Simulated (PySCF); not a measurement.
CH3O: geometry relaxation (part 3 of 3)

CH3O, multiplicity 2; B3LYP/def2-TZVPD, UKS, dispersion D3(BJ) (PySCF 2.14.0). The geometry: force field.

Geometry of the input (Å):
```
C  0.0376  -0.0063  -0.0042
O  1.3364  -0.2233  -0.1475
H  -0.3836  -0.1116  1.0101
H  -0.3415  0.9924  -0.2800
H  -0.6490  -0.6512  -0.5785
```

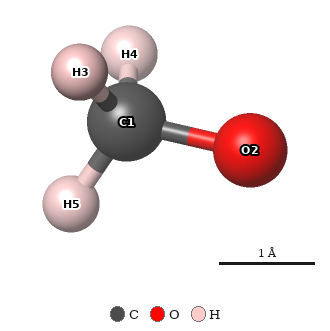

**Figure 1.** The geometry at step 3 of the log (ball-and-stick view, seen at a tilt; atoms are numbered from 1 in the order of the input).

### What the program printed, continued
```
becke partition: Becke, JCP 88, 2547 (1988); DOI:10.1063/1.454033
pruning grids: <function nwchem_prune>
grids dens level: 4
symmetrized grids: False
atomic radii adjust function: <function treutler_atomic_radii_adjust>
small_rho_cutoff = 0
Set gradient conv threshold to 3.16228e-05
tot grids = 103992
Calc dispersion correction with DFTD3.
Parameters: xc=b3lyp, version=d3bj, atm=False
init E= -115.10636243426
  alpha nocc = 9  HOMO = -0.297988896144862  LUMO = 0.00471021201195398
  beta  nocc = 8  HOMO = -0.278023212861363  LUMO = -0.150729440185351
  HOMO = -0.278023212861  LUMO = -0.150729440185  gap/eV = 3.46384
cycle= 1 E= -115.107667779497  delta_E= -0.00131  |g|= 0.00161  |ddm|= 0.0068
  alpha nocc = 9  HOMO = -0.298130146458622  LUMO = 0.00453436646901295
  beta  nocc = 8  HOMO = -0.278158250733835  LUMO = -0.150797477912818
  HOMO = -0.278158250734  LUMO = -0.150797477913  gap/eV = 3.46566
cycle= 2 E= -115.107668962312  delta_E= -1.18e-06  |g|= 0.00119  |ddm|= 0.00235
  alpha nocc = 9  HOMO = -0.29820637405566  LUMO = 0.00451118695609409
  beta  nocc = 8  HOMO = -0.278225088520433  LUMO = -0.150815474058
  HOMO = -0.27822508852  LUMO = -0.150815474058  gap/eV = 3.46699
cycle= 3 E= -115.107669547148  delta_E= -5.85e-07  |g|= 0.000398  |ddm|= 0.000956
  alpha nocc = 9  HOMO = -0.298239891499684  LUMO = 0.00453309834711391
  beta  nocc = 8  HOMO = -0.278257691434003  LUMO = -0.150826220309053
  HOMO = -0.278257691434  LUMO = -0.150826220309  gap/eV = 3.46759
cycle= 4 E= -115.107669646108  delta_E= -9.9e-08  |g|= 0.000182  |ddm|= 0.00035
  alpha nocc = 9  HOMO = -0.298194740691702  LUMO = 0.00453478001911733
  beta  nocc = 8  HOMO = -0.27820774410656  LUMO = -0.150760688593621
  HOMO = -0.278207744107  LUMO = -0.150760688594  gap/eV = 3.46801
cycle= 5 E= -115.107669689734  delta_E= -4.36e-08  |g|= 0.000129  |ddm|= 0.000322
  alpha nocc = 9  HOMO = -0.298228258063403  LUMO = 0.00453237695139208
  beta  nocc = 8  HOMO = -0.278240026031003  LUMO = -0.150788271789359
  HOMO = -0.278240026031  LUMO = -0.150788271789  gap/eV = 3.46814
cycle= 6 E= -115.107669708636  delta_E= -1.89e-08  |g|= 4.94e-05  |ddm|= 0.000183
  alpha nocc = 9  HOMO = -0.298226400501495  LUMO = 0.00453200123903486
  beta  nocc = 8  HOMO = -0.278237629096029  LUMO = -0.150788044992808
  HOMO = -0.278237629096  LUMO = -0.150788044993  gap/eV = 3.46808
cycle= 7 E= -115.107669725326  delta_E= -1.67e-08  |g|= 4.41e-05  |ddm|= 0.00023
  alpha nocc = 9  HOMO = -0.29822575380609  LUMO = 0.00453169886361238
  beta  nocc = 8  HOMO = -0.278237018526674  LUMO = -0.150789002550521
  HOMO = -0.278237018527  LUMO = -0.150789002551  gap/eV = 3.46804
cycle= 8 E= -115.107669745959  delta_E= -2.06e-08  |g|= 4.07e-05  |ddm|= 0.00031
  alpha nocc = 9  HOMO = -0.29822479627838  LUMO = 0.00453196334593642
  beta  nocc = 8  HOMO = -0.278236545611797  LUMO = -0.150788356830518
  HOMO = -0.278236545612  LUMO = -0.150788356831  gap/eV = 3.46804
cycle= 9 E= -115.107669792026  delta_E= -4.61e-08  |g|= 3.13e-05  |ddm|= 0.000817
  alpha nocc = 9  HOMO = -0.298225113686616  LUMO = 0.00453191564410105
  beta  nocc = 8  HOMO = -0.278238986611846  LUMO = -0.150787807806921
  HOMO = -0.278238986612  LUMO = -0.150787807807  gap/eV = 3.46812
cycle= 10 E= -115.107669855446  delta_E= -6.34e-08  |g|= 7.58e-06  |ddm|= 0.00222
  alpha nocc = 9  HOMO = -0.298225423762108  LUMO = 0.00453195127421324
  beta  nocc = 8  HOMO = -0.278237819035173  LUMO = -0.150787872803463
  HOMO = -0.278237819035  LUMO = -0.150787872803  gap/eV = 3.46809
cycle= 11 E= -115.107669857307  delta_E= -1.86e-09  |g|= 1.83e-06  |ddm|= 0.000399
  alpha nocc = 9  HOMO = -0.298225868210448  LUMO = 0.00453194725035289
  beta  nocc = 8  HOMO = -0.27823737039169  LUMO = -0.150788457483582
  HOMO = -0.278237370392  LUMO = -0.150788457484  gap/eV = 3.46806
cycle= 12 E= -115.107669857333  delta_E= -2.66e-11  |g|= 8e-07  |ddm|= 5.11e-05
  alpha nocc = 9  HOMO = -0.298225797215466  LUMO = 0.00453198347771888
  beta  nocc = 8  HOMO = -0.278237338368314  LUMO = -0.150788363712095
  HOMO = -0.278237338368  LUMO = -0.150788363712  gap/eV = 3.46806
Extra cycle  E= -115.107669857334  delta_E= -1.22e-12  |g|= 8.27e-07  |ddm|= 1.16e-06
converged SCF energy = -115.107669857334  <S^2> = 0.75386826  2S+1 = 2.0038645

******** <class 'pyscf.grad.rhf.Gradients_Scanner'> for <class 'pyscf.scf.hf.UKS_Scanner'> ********
unit = Eh/Bohr
grid_response = False
Calc dispersion correction with DFTD3.
Parameters: xc=b3lyp, version=d3bj, atm=False
--------------- UKS_Scanner gradients ---------------
         x                y                z
0 C     0.0000482163    -0.0003007463     0.0003243395
1 O    -0.0001083316     0.0000654661    -0.0000400627
2 H     0.0000194646    -0.0000401116    -0.0001334406
3 H     0.0000136712     0.0002084056    -0.0001659066
4 H     0.0000292527     0.0000690701     0.0000149036
----------------------------------------------
cycle 5: E = -115.107669857  dE = -1.48505e-05  norm(grad) = 0.000558913
Step    4 : Displace = 2.299e-03/3.208e-03 (rms/max) Trust = 2.828e-01 (+) Grad = 2.500e-04/4.449e-04 (rms/max) E (change) = -115.1076698573 (-1.485e-05) Quality = 1.100
Hessian Eigenvalues: 4.99967e-02 5.00000e-02 5.00000e-02 ... 3.33274e-01 3.44736e-01 4.29950e-01

Geometry optimization cycle 6
Cartesian coordinates (Angstrom)
 Atom        New coordinates             dX        dY        dZ
   C  -0.042228  -0.031360   0.018388   -0.000058  0.000232 -0.000419
   O   1.301006  -0.180462  -0.156614    0.000220 -0.000386  0.000198
   H  -0.354900  -0.109574   1.068747    0.000101  0.000291 -0.000161
   H  -0.265804   1.006908  -0.298302   -0.000324 -0.000059  0.000482
   H  -0.638671  -0.685968  -0.632283   -0.000078 -0.000205 -0.000089
New geometry
   1 C     -0.042228456987  -0.031360035145   0.018387745050 AA   -0.079800218368  -0.059261877682   0.034747802193 Bohr
   2 O      1.301005596168  -0.180461523738  -0.156613736334 AA    2.458544263284  -0.341022855887  -0.295957069016 Bohr
   3 H     -0.354899778626  -0.109574372656   1.068747200032 AA   -0.670663383273  -0.207065554591   2.019639504456 Bohr
   4 H     -0.265803900500   1.006908333284  -0.298302164473 AA   -0.502296574786   1.902780982448  -0.563709393220 Bohr
   5 H     -0.638671493724  -0.685967748587  -0.632282620883 AA   -1.206914206705  -1.296291175113  -1.194840986791 Bohr

******** <class 'pyscf.scf.hf.UKS_Scanner'> ********
method = UKS_Scanner
initial guess = minao
damping factor = 0
level_shift factor = 0
DIIS = <class 'pyscf.scf.diis.CDIIS'>
diis_start_cycle = 1
diis_space = 8
diis_damp = 0
SCF conv_tol = 1e-09
SCF conv_tol_grad = None
SCF max_cycles = 50
direct_scf = True
direct_scf_tol = 1e-13
number electrons alpha = 9  beta = 8
XC library pyscf.dft.libxc version 7.0.0
    S. Lehtola, C. Steigemann, M. J.T. Oliveira, and M. A.L. Marques.,  SoftwareX 7, 1–5 (2018)
XC functionals = b3lyp
    P. J. Stephens, F. J. Devlin, C. F. Chabalowski, and M. J. Frisch.,  J. Phys. Chem. 98, 11623 (1994)
radial grids:
    Treutler-Ahlrichs [JCP 102, 346 (1995); DOI:10.1063/1.469408] (M4) radial grids

becke partition: Becke, JCP 88, 2547 (1988); DOI:10.1063/1.454033
pruning grids: <function nwchem_prune>
grids dens level: 4
symmetrized grids: False
atomic radii adjust function: <function treutler_atomic_radii_adjust>
small_rho_cutoff = 0
Set gradient conv threshold to 3.16228e-05
tot grids = 103992
Calc dispersion correction with DFTD3.
Parameters: xc=b3lyp, version=d3bj, atm=False
init E= -115.107563689868
  alpha nocc = 9  HOMO = -0.298224522884201  LUMO = 0.00454311730243617
  beta  nocc = 8  HOMO = -0.278233229847189  LUMO = -0.150822537023242
  HOMO = -0.278233229847  LUMO = -0.150822537023  gap/eV = 3.46702
cycle= 1 E= -115.107670178822  delta_E= -0.000106  |g|= 0.000197  |ddm|= 0.0013
  alpha nocc = 9  HOMO = -0.29823576091821  LUMO = 0.00453829563110375
  beta  nocc = 8  HOMO = -0.278244786288649  LUMO = -0.150840581841621
  HOMO = -0.278244786289  LUMO = -0.150840581842  gap/eV = 3.46684
cycle= 2 E= -115.107670209302  delta_E= -3.05e-08  |g|= 0.000161  |ddm|= 0.000408
  alpha nocc = 9  HOMO = -0.298231885148066  LUMO = 0.00453502053545662
  beta  nocc = 8  HOMO = -0.278239097591005  LUMO = -0.150826664302059
  HOMO = -0.278239097591  LUMO = -0.150826664302  gap/eV = 3.46707
cycle= 3 E= -115.107670222776  delta_E= -1.35e-08  |g|= 6.79e-05  |ddm|= 0.000145
  alpha nocc = 9  HOMO = -0.298242570682508  LUMO = 0.00453717928575159
  beta  nocc = 8  HOMO = -0.278249571720345  LUMO = -0.15083363429499
  HOMO = -0.27824957172  LUMO = -0.150833634295  gap/eV = 3.46716
cycle= 4 E= -115.107670228147  delta_E= -5.37e-09  |g|= 3.98e-05  |ddm|= 9.27e-05
  alpha nocc = 9  HOMO = -0.298235764021577  LUMO = 0.00453730837852717
  beta  nocc = 8  HOMO = -0.278242176249559  LUMO = -0.150825159080753
  HOMO = -0.27824217625  LUMO = -0.150825159081  gap/eV = 3.46719
cycle= 5 E= -115.107670233651  delta_E= -5.5e-09  |g|= 2.77e-05  |ddm|= 0.000124
  alpha nocc = 9  HOMO = -0.298239990912617  LUMO = 0.0045367314466489
  beta  nocc = 8  HOMO = -0.278246309844302  LUMO = -0.150829315101568
  HOMO = -0.278246309844  LUMO = -0.150829315102  gap/eV = 3.46719
cycle= 6 E= -115.107670236721  delta_E= -3.07e-09  |g|= 2.39e-05  |ddm|= 7.95e-05
  alpha nocc = 9  HOMO = -0.298238696653709  LUMO = 0.00453693985765113
  beta  nocc = 8  HOMO = -0.27824497342213  LUMO = -0.150828241726852
  HOMO = -0.278244973422  LUMO = -0.150828241727  gap/eV = 3.46719
cycle= 7 E= -115.107670241882  delta_E= -5.16e-09  |g|= 2.19e-05  |ddm|= 0.000144
  alpha nocc = 9  HOMO = -0.298239032244332  LUMO = 0.00453676426425531
  beta  nocc = 8  HOMO = -0.278245354451645  LUMO = -0.150828960300139
  HOMO = -0.278245354452  LUMO = -0.1508289603  gap/eV = 3.46718
cycle= 8 E= -115.107670255447  delta_E= -1.36e-08  |g|= 1.73e-05  |ddm|= 0.000446
  alpha nocc = 9  HOMO = -0.298238424419381  LUMO = 0.00453679226986026
  beta  nocc = 8  HOMO = -0.278245275708695  LUMO = -0.150828234965861
  HOMO = -0.278245275709  LUMO = -0.150828234966  gap/eV = 3.46719
cycle= 9 E= -115.107670273372  delta_E= -1.79e-08  |g|= 5.23e-06  |ddm|= 0.00108
  alpha nocc = 9  HOMO = -0.298238903406698  LUMO = 0.00453691516329258
  beta  nocc = 8  HOMO = -0.278245448941629  LUMO = -0.150828601579313
  HOMO = -0.278245448942  LUMO = -0.150828601579  gap/eV = 3.46719
cycle= 10 E= -115.107670274666  delta_E= -1.29e-09  |g|= 1.11e-06  |ddm|= 0.000343
  alpha nocc = 9  HOMO = -0.298238938807263  LUMO = 0.00453689323186524
  beta  nocc = 8  HOMO = -0.278245341752505  LUMO = -0.150828493371332
  HOMO = -0.278245341753  LUMO = -0.150828493371  gap/eV = 3.46719
cycle= 11 E= -115.107670274677  delta_E= -1.04e-11  |g|= 2.73e-07  |ddm|= 3.24e-05
  alpha nocc = 9  HOMO = -0.298238967927272  LUMO = 0.00453689662252543
  beta  nocc = 8  HOMO = -0.278245329907236  LUMO = -0.150828535092906
  HOMO = -0.278245329907  LUMO = -0.150828535093  gap/eV = 3.46719
Extra cycle  E= -115.107670274678  delta_E= -7.67e-13  |g|= 1.65e-07  |ddm|= 4.18e-07
converged SCF energy = -115.107670274678  <S^2> = 0.7538644  2S+1 = 2.0038607

******** <class 'pyscf.grad.rhf.Gradients_Scanner'> for <class 'pyscf.scf.hf.UKS_Scanner'> ********
unit = Eh/Bohr
grid_response = False
Calc dispersion correction with DFTD3.
Parameters: xc=b3lyp, version=d3bj, atm=False
--------------- UKS_Scanner gradients ---------------
         x                y                z
0 C    -0.0000197113     0.0000349571     0.0001405690
1 O     0.0000362292    -0.0000073670    -0.0000309615
2 H    -0.0000051609    -0.0000328498    -0.0000372554
3 H    -0.0000055187    -0.0000038280    -0.0000561788
4 H    -0.0000035237     0.0000111210    -0.0000163134
----------------------------------------------
cycle 6: E = -115.107670275  dE = -4.17343e-07  norm(grad) = 0.000172606
Step    5 : Displace = 4.410e-04/5.855e-04 (rms/max) Trust = 3.000e-01 (+) Grad = 7.719e-05/1.462e-04 (rms/max) E (change) = -115.1076702747 (-4.173e-07) Quality = 1.200
Hessian Eigenvalues: 4.99967e-02 5.00000e-02 5.00000e-02 ... 3.33274e-01 3.44736e-01 4.29950e-01
Converged! =D

converged: True
C          -0.04222846       -0.03136004        0.01838775
O           1.30100560       -0.18046152       -0.15661374
H          -0.35489978       -0.10957437        1.06874720
H          -0.26580390        1.00690833       -0.29830216
H          -0.63867149       -0.68596775       -0.63228262

******** <class 'pyscf.dft.uks.UKS'> ********
method = UKS
initial guess = minao
damping factor = 0
level_shift factor = 0
DIIS = <class 'pyscf.scf.diis.CDIIS'>
diis_start_cycle = 1
diis_space = 8
diis_damp = 0
SCF conv_tol = 1e-09
SCF conv_tol_grad = None
SCF max_cycles = 50
direct_scf = True
direct_scf_tol = 1e-13
number electrons alpha = 9  beta = 8
XC library pyscf.dft.libxc version 7.0.0
    S. Lehtola, C. Steigemann, M. J.T. Oliveira, and M. A.L. Marques.,  SoftwareX 7, 1–5 (2018)
XC functionals = b3lyp
    P. J. Stephens, F. J. Devlin, C. F. Chabalowski, and M. J. Frisch.,  J. Phys. Chem. 98, 11623 (1994)
radial grids:
    Treutler-Ahlrichs [JCP 102, 346 (1995); DOI:10.1063/1.469408] (M4) radial grids

becke partition: Becke, JCP 88, 2547 (1988); DOI:10.1063/1.454033
pruning grids: <function nwchem_prune>
grids dens level: 4
symmetrized grids: False
atomic radii adjust function: <function treutler_atomic_radii_adjust>
small_rho_cutoff = 0
Set gradient conv threshold to 3.16228e-05
tot grids = 103992
Calc dispersion correction with DFTD3.
Parameters: xc=b3lyp, version=d3bj, atm=False
init E= -115.089316555313
  alpha nocc = 9  HOMO = -0.328493048019769  LUMO = -0.00744134479674941
  beta  nocc = 8  HOMO = -0.338567942735789  LUMO = -0.32849304801977

WARN: HOMO -0.328493048019769 >= LUMO -0.32849304801977

cycle= 1 E= -115.020061499295  delta_E= 0.0693  |g|= 0.413  |ddm|= 1.04
  alpha nocc = 9  HOMO = -0.135545861159414  LUMO = -0.00849940544338779
  beta  nocc = 8  HOMO = -0.122773688284141  LUMO = -0.0475735318150612
  HOMO = -0.122773688284  LUMO = -0.0475735318151  gap/eV = 2.04630
cycle= 2 E= -114.853920774701  delta_E= 0.166  |g|= 0.789  |ddm|= 0.709
  alpha nocc = 9  HOMO = -0.284260531368705  LUMO = 0.00125189453439845
  beta  nocc = 8  HOMO = -0.268383672545692  LUMO = -0.16524334431578
  HOMO = -0.268383672546  LUMO = -0.165243344316  gap/eV = 2.80659
cycle= 3 E= -115.105710037924  delta_E= -0.252  |g|= 0.0507  |ddm|= 0.436
  alpha nocc = 9  HOMO = -0.297734215177229  LUMO = 0.00388081824609898
  beta  nocc = 8  HOMO = -0.27933124495685  LUMO = -0.155603998329745
  HOMO = -0.279331244957  LUMO = -0.15560399833  gap/eV = 3.36679
cycle= 4 E= -115.107372400235  delta_E= -0.00166  |g|= 0.0221  |ddm|= 0.066
  alpha nocc = 9  HOMO = -0.295833224512883  LUMO = 0.00494304656622191
  beta  nocc = 8  HOMO = -0.276670626647217  LUMO = -0.150249711133643
  HOMO = -0.276670626647  LUMO = -0.150249711134  gap/eV = 3.44009
cycle= 5 E= -115.1076164015  delta_E= -0.000244  |g|= 0.0093  |ddm|= 0.019
  alpha nocc = 9  HOMO = -0.298101227384102  LUMO = 0.00441913041147401
  beta  nocc = 8  HOMO = -0.278419848302235  LUMO = -0.151105791849798
  HOMO = -0.278419848302  LUMO = -0.15110579185  gap/eV = 3.46439
cycle= 6 E= -115.10766736713  delta_E= -5.1e-05  |g|= 0.00209  |ddm|= 0.00828
  alpha nocc = 9  HOMO = -0.29815546727453  LUMO = 0.0045266293373416
  beta  nocc = 8  HOMO = -0.278255825433025  LUMO = -0.150792740824404
  HOMO = -0.278255825433  LUMO = -0.150792740824  gap/eV = 3.46845
cycle= 7 E= -115.107670100411  delta_E= -2.73e-06  |g|= 0.000475  |ddm|= 0.00261
  alpha nocc = 9  HOMO = -0.298218195460596  LUMO = 0.00453512058297179
  beta  nocc = 8  HOMO = -0.278257144362218  LUMO = -0.150833842985683
  HOMO = -0.278257144362  LUMO = -0.150833842986  gap/eV = 3.46736
cycle= 8 E= -115.10767024471  delta_E= -1.44e-07  |g|= 0.000135  |ddm|= 0.0006
  alpha nocc = 9  HOMO = -0.298235431078925  LUMO = 0.00453881387332089
  beta  nocc = 8  HOMO = -0.278245852124812  LUMO = -0.15082666396583
  HOMO = -0.278245852125  LUMO = -0.150826663966  gap/eV = 3.46725
cycle= 9 E= -115.107670260404  delta_E= -1.57e-08  |g|= 3.12e-05  |ddm|= 0.000212
  alpha nocc = 9  HOMO = -0.29823837657273  LUMO = 0.00453647126333578
  beta  nocc = 8  HOMO = -0.278244877852455  LUMO = -0.150828650495619
  HOMO = -0.278244877852  LUMO = -0.150828650496  gap/eV = 3.46717
cycle= 10 E= -115.107670262278  delta_E= -1.87e-09  |g|= 1.54e-05  |ddm|= 6.76e-05
  alpha nocc = 9  HOMO = -0.298239167762389  LUMO = 0.00453700836258975
  beta  nocc = 8  HOMO = -0.27824528037976  LUMO = -0.150828552919503
  HOMO = -0.27824528038  LUMO = -0.15082855292  gap/eV = 3.46719
cycle= 11 E= -115.107670263567  delta_E= -1.29e-09  |g|= 1.29e-05  |ddm|= 6.02e-05
  alpha nocc = 9  HOMO = -0.298238915943042  LUMO = 0.00453687429565619
  beta  nocc = 8  HOMO = -0.278245181628787  LUMO = -0.150828325870012
  HOMO = -0.278245181629  LUMO = -0.15082832587  gap/eV = 3.46719
cycle= 12 E= -115.107670264911  delta_E= -1.34e-09  |g|= 1.19e-05  |ddm|= 6.89e-05
  alpha nocc = 9  HOMO = -0.298238909381187  LUMO = 0.00453692422437157
  beta  nocc = 8  HOMO = -0.278245402567247  LUMO = -0.150828366423653
  HOMO = -0.278245402567  LUMO = -0.150828366424  gap/eV = 3.46719
cycle= 13 E= -115.107670267914  delta_E= -3e-09  |g|= 1.01e-05  |ddm|= 0.000174
  alpha nocc = 9  HOMO = -0.298239342885307  LUMO = 0.00453689054711504
  beta  nocc = 8  HOMO = -0.278245866212835  LUMO = -0.150828733999873
  HOMO = -0.278245866213  LUMO = -0.150828734  gap/eV = 3.46720
cycle= 14 E= -115.107670273062  delta_E= -5.15e-09  |g|= 5.71e-06  |ddm|= 0.000442
  alpha nocc = 9  HOMO = -0.298238440875924  LUMO = 0.00453693441786385
  beta  nocc = 8  HOMO = -0.278244885075242  LUMO = -0.150827980434201
  HOMO = -0.278244885075  LUMO = -0.150827980434  gap/eV = 3.46719
cycle= 15 E= -115.107670274576  delta_E= -1.51e-09  |g|= 2.72e-06  |ddm|= 0.000317
  alpha nocc = 9  HOMO = -0.298239194665644  LUMO = 0.00453688890973325
  beta  nocc = 8  HOMO = -0.278245482695731  LUMO = -0.150828626006824
  HOMO = -0.278245482696  LUMO = -0.150828626007  gap/eV = 3.46719
cycle= 16 E= -115.107670274676  delta_E= -9.97e-11  |g|= 8.08e-07  |ddm|= 9.17e-05
  alpha nocc = 9  HOMO = -0.298238767870487  LUMO = 0.00453690933883166
  beta  nocc = 8  HOMO = -0.278245086710946  LUMO = -0.150828306613107
  HOMO = -0.278245086711  LUMO = -0.150828306613  gap/eV = 3.46719
Extra cycle  E= -115.107670274675  delta_E= 3.69e-13  |g|= 9e-07  |ddm|= 1.34e-06
converged SCF energy = -115.107670274675  <S^2> = 0.7538644  2S+1 = 2.0038607
Final energy -115.10767027467516
```

### Trajectory as extended XYZ (Å, eV, eV/Å), 6 frames, from step=0 to step=5
```
5
Properties=species:S:1:pos:R:3:forces:R:3 step=0 energy=-3132.04626
C     0.0376   -0.0063   -0.0042   -2.5223  -0.6303   0.7368
O     1.3364   -0.2233   -0.1475    0.6952   0.2408  -0.2323
H    -0.3836   -0.1116    1.0101    0.6402   0.1901   0.4945
H    -0.3415    0.9924   -0.2800    0.7294   0.3893  -0.2936
H    -0.6490   -0.6512   -0.5785    0.4574  -0.1897  -0.7055
5
Properties=species:S:1:pos:R:3:forces:R:3 step=1 energy=-3132.21687
C    -0.0136   -0.0370    0.0181   -1.2151  -0.0399   0.2138
O     1.3022   -0.1875   -0.1566    0.5978  -0.0134  -0.0844
H    -0.3598   -0.0953    1.0703    0.1932  -0.0943  -0.1742
H    -0.2875    0.9916   -0.2918    0.2071   0.1455  -0.0827
H    -0.6413   -0.6718   -0.6402    0.2169   0.0020   0.1275
5
Properties=species:S:1:pos:R:3:forces:R:3 step=2 energy=-3132.23580
C    -0.0360   -0.0360    0.0209   -0.4383   0.1270   0.0003
O     1.2936   -0.1786   -0.1568    0.3966  -0.0494  -0.0446
H    -0.3534   -0.1066    1.0733   -0.0010  -0.0266  -0.0643
H    -0.2668    1.0046   -0.2997    0.0202  -0.0639   0.0311
H    -0.6376   -0.6834   -0.6379    0.0224   0.0127   0.0776
5
Properties=species:S:1:pos:R:3:forces:R:3 step=3 energy=-3132.23886
C    -0.0413   -0.0338    0.0202   -0.0936   0.0928  -0.0394
O     1.2982   -0.1782   -0.1572    0.1130  -0.0291  -0.0062
H    -0.3547   -0.1095    1.0704   -0.0088  -0.0071   0.0024
H    -0.2640    1.0065   -0.2998   -0.0072  -0.0486   0.0272
H    -0.6385   -0.6852   -0.6336   -0.0035  -0.0082   0.0160
5
Properties=species:S:1:pos:R:3:forces:R:3 step=4 energy=-3132.23926
C    -0.0422   -0.0316    0.0188   -0.0025   0.0155  -0.0167
O     1.3008   -0.1801   -0.1568    0.0056  -0.0034   0.0021
H    -0.3550   -0.1099    1.0689   -0.0010   0.0021   0.0069
H    -0.2655    1.0070   -0.2988   -0.0007  -0.0107   0.0085
H    -0.6386   -0.6858   -0.6322   -0.0015  -0.0036  -0.0008
5
Properties=species:S:1:pos:R:3:forces:R:3 step=5 energy=-3132.23928
C    -0.0422   -0.0314    0.0184    0.0010  -0.0018  -0.0072
O     1.3010   -0.1805   -0.1566   -0.0019   0.0004   0.0016
H    -0.3549   -0.1096    1.0687    0.0003   0.0017   0.0019
H    -0.2658    1.0069   -0.2983    0.0003   0.0002   0.0029
H    -0.6387   -0.6860   -0.6323    0.0002  -0.0006   0.0008
```

### Summary

| quantity | value |
| --- | --- |
| outcome | converged |
| total energy | −115.107670 hartree |
| dispersion energy | −0.002427 hartree |
| basis functions | 104 |
| ⟨S²⟩ | 0.754 |
| dipole moment | 2.07 D |
| hardware | 4 threads of Arm Neoverse V2, 24 GiB of memory available, shared host |
| wall time | 43 s (CPU time 3.2 min) |
| peak memory | 1.1 GiB |

### Remarks

Further notes kept with the run: the logged alpha LUMO, the gap or both are in doubt.
